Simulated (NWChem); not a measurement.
**CH3F (fluoromethane) at PBE0/6-31G(d) (spherical functions)**

Aim: a geometry optimisation of CH3F (fluoromethane). 

Program for the calculation: NWChem 7.3.0.

1 further run of the same task is left out (set aside as unsound or not needed).

**Measured values to compare with.**

From NIST CCCBDB, for the gas: dipole moment 1.85 D.

The results are compared with them further down.

## (1) The molecule

CH3F has 5 atoms, charge 0, and is taken as a singlet. SMILES: `CF`. Geometry: relaxed at PBE0-D4/def2-TZVP. The run starts from this shape.

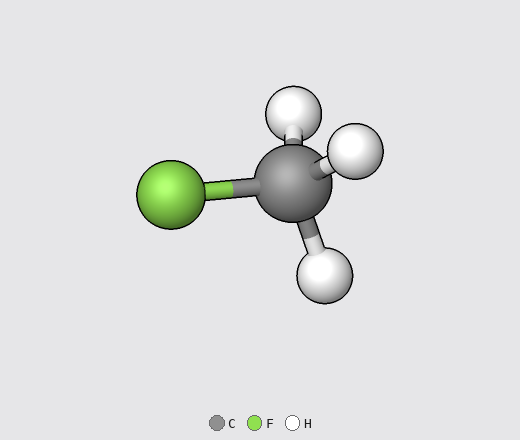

Viewed from a chosen angle; carbon grey, fluorine green, hydrogen white.

## (2) A structure relaxation at PBE0/6-31G(d) (spherical functions)

Input file ch3f.xyz:

```xyz
5

C     -0.050700     0.032900     0.007800
F      1.094100    -0.710500    -0.168600
H     -0.918700    -0.626900    -0.058000
H     -0.104800     0.796000    -0.772000
H     -0.019800     0.508500     0.990700
```

Input file ch3f.nw:

```
start ch3f
memory total 2200 mb
geometry units angstrom
   load format xyz ch3f.xyz
end
basis spherical bse
   C library 6-31G*
   F library 6-31G*
   H library 6-31G*
end
dft
   xc pbe0
   grid fine
   convergence energy 1e-08
   maxiter 100
   mulliken
   noprint "final vectors analysis"
end
driver
   tight
   maxiter 40
end
task dft optimize
task dft frequencies
```

Command:

```bash
$ nwchem ch3f.nw > ch3f.out
```

Output:

```text
[...]
 Group name             C3
[...]
          Wavefunction type:  closed shell.
          No. of atoms     :     5
          No. of electrons :    18
[...]
          Charge           :     0
          Spin multiplicity:     1
[...]
          AO basis - number of functions:    34
[...]
              XC Information
              --------------
                         PBE0 Method XC Functional
                     Hartree-Fock (Exact) Exchange  0.250
          PerdewBurkeErnzerhof Exchange Functional  0.750
            Perdew 1991 LDA Correlation Functional  1.000 local
           PerdewBurkeErnz. Correlation Functional  1.000 non-local
[...]
 d= 0,ls=0.0,diis     1   -139.5451756310 -1.77D+02  1.89D-02  3.40D-01     0.2
[...]
         Total DFT energy =     -139.582987003697
[...]
  wavefunction    = closed shell
[...]
@    0    -139.58298700  0.0D+00  0.00214  0.00133  0.00000  0.00000      1.1
[...]
         Total DFT energy =     -139.583048096421
[...]
@    1    -139.58304926 -6.2D-05  0.00177  0.00057  0.00535  0.01226      2.6
[...]
@    2    -139.58305360 -4.3D-06  0.00024  0.00009  0.00106  0.00328      3.4
[...]
         Total DFT energy =   -139.583053716565
[...]
@    3    -139.58305372 -1.2D-07  0.00001  0.00000  0.00024  0.00057      4.0
[...]
         Total DFT energy =     -139.583053720260
[...]
         Total DFT energy =   -139.583053720260
[...]
                         DFT ENERGY GRADIENTS
    atom               coordinates                        gradient
                 x          y          z           x          y          z
   1 C      -0.000000   0.000000  -1.173605    0.000000  -0.000000  -0.000000
   2 F       0.000000   0.000000   1.420624    0.000000  -0.000000   0.000001
   3 H      -1.900004  -0.440449  -1.870281   -0.000000   0.000000  -0.000000
   4 H       1.331442  -1.425227  -1.870281    0.000000  -0.000000  -0.000000
   5 H       0.568562   1.865676  -1.870281    0.000000   0.000000  -0.000000
[...]
@    4    -139.58305372 -3.7D-09  0.00000  0.00000  0.00001  0.00002      4.6
[...]
      Optimization converged
[...]
@    4    -139.58305372 -3.7D-09  0.00000  0.00000  0.00001  0.00002      4.6
[...]
 d= 0,ls=0.0,diis     2   -139.5830534771  3.13D-13  4.80D-08  1.48D-11     5.2
         Total DFT energy =     -139.583053477104
      One electron energy =     -266.714663847630
           Coulomb energy =      106.555844184821
    Exchange-Corr. energy =      -16.876834895735
 Nuclear repulsion energy =       37.452601081440
[...]
 Zero-Point correction to Energy  =   24.973 kcal/mol  (  0.039797 au)
 Thermal correction to Energy     =   26.792 kcal/mol  (  0.042696 au)
 Thermal correction to Enthalpy   =   27.385 kcal/mol  (  0.043640 au)
 Total Entropy                    =   53.126 cal/mol-K
   - Translational                =   36.488 cal/mol-K (mol. weight =  34.0219)
   - Rotational                   =   16.472 cal/mol-K (symmetry #  =        3)
   - Vibrational                  =    0.166 cal/mol-K
 Cv (constant volume heat capacity) =    6.816 cal/mol-K
   - Translational                  =    2.979 cal/mol-K
   - Rotational                     =    2.979 cal/mol-K
   - Vibrational                    =    0.857 cal/mol-K
[...]
 Normal Eigenvalue ||           Projected Infra Red Intensities
  Mode   [cm**-1]  || [atomic units] [(debye/angs)**2] [(KM/mol)] [arbitrary]
 ------ ---------- || -------------- ----------------- ---------- -----------
    1       -0.000 ||    0.001692           0.039         1.649       1.005
    2       -0.000 ||    0.000028           0.001         0.027       0.017
    3       -0.000 ||    0.002033           0.047         1.982       1.208
    4       -0.000 ||    0.002752           0.063         2.683       1.635
    5        0.000 ||    0.002735           0.063         2.667       1.625
    6        0.000 ||    0.003753           0.087         3.659       2.229
    7     1129.678 ||    0.096584           2.228        94.155      57.372
    8     1208.995 ||    0.000538           0.012         0.524       0.319
    9     1208.995 ||    0.000538           0.012         0.524       0.319
   10     1526.661 ||    0.002034           0.047         1.982       1.208
   11     1526.662 ||    0.002034           0.047         1.982       1.208
   12     1531.100 ||    0.007932           0.183         7.733       4.712
   13     3059.176 ||    0.032161           0.742        31.352      19.104
   14     3143.061 ||    0.048854           1.127        47.626      29.020
[...]
```

Run time: 23 s. Hardware: 1 thread of Intel Xeon Platinum 8488C (Sapphire Rapids), shared host; peak memory 0.13 GiB.

Step by step:

| step | energy from the first frame kept (eV) |
| --- | --- |
| 0 | 0.0000 |
| 1 | -0.0017 |
| 2 | -0.0018 |
| 3 | -0.0018 |
| 4 | -0.0018 |

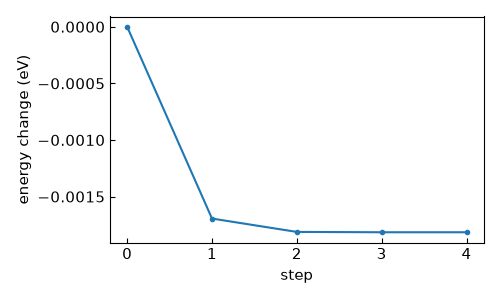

Energy along the run.

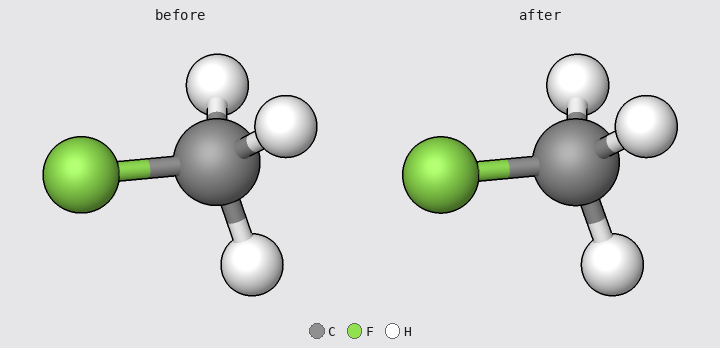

Before and after, at one scale.

After the run. Bond lengths: C1–F2 1.373 Å, C1–H3 1.096 Å, C1–H4 1.096 Å, C1–H5 1.096 Å. Angles: F2–C1–H3 109.7°, F2–C1–H4 109.7°, F2–C1–H5 109.7°, H3–C1–H4 109.3°, H3–C1–H5 109.3°, H4–C1–H5 109.3°.

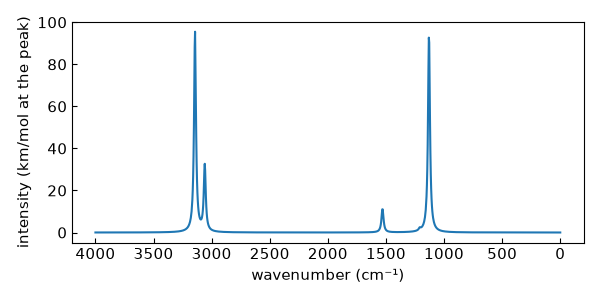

Harmonic infrared spectrum, unscaled, lines broadened by 10 cm⁻¹.

## (3) Outcome

Level: PBE0/6-31G* (spherical functions).

```
                                                 quantity             value
                                  total energy at the end     -139.58305 Eh
                                            dipole moment            1.71 D
                               lowest harmonic wavenumber         1130 cm⁻¹
                              highest harmonic wavenumber         3143 cm⁻¹
                                        zero-point energy      104.5 kJ/mol
ideal-gas entropy at 298.15 K (symmetry number 3 as used)  53.1 cal/(mol K)
```

In words: At the final geometry: Bond lengths: C1–F2 1.373 Å, C1–H3 1.096 Å, C1–H4 1.096 Å, C1–H5 1.096 Å. Angles: F2–C1–H3 109.7°, F2–C1–H4 109.7°, F2–C1–H5 109.7°, H3–C1–H4 109.3°, H3–C1–H5 109.3°, H4–C1–H5 109.3°. All 9 modes are real, so the shape is a minimum at this level. The optimisation took 5 steps and changed the energy by -0.002 eV. The measured dipole moment is 1.85 D (NIST CCCBDB); the computed value is 0.14 D (8 %) too low.
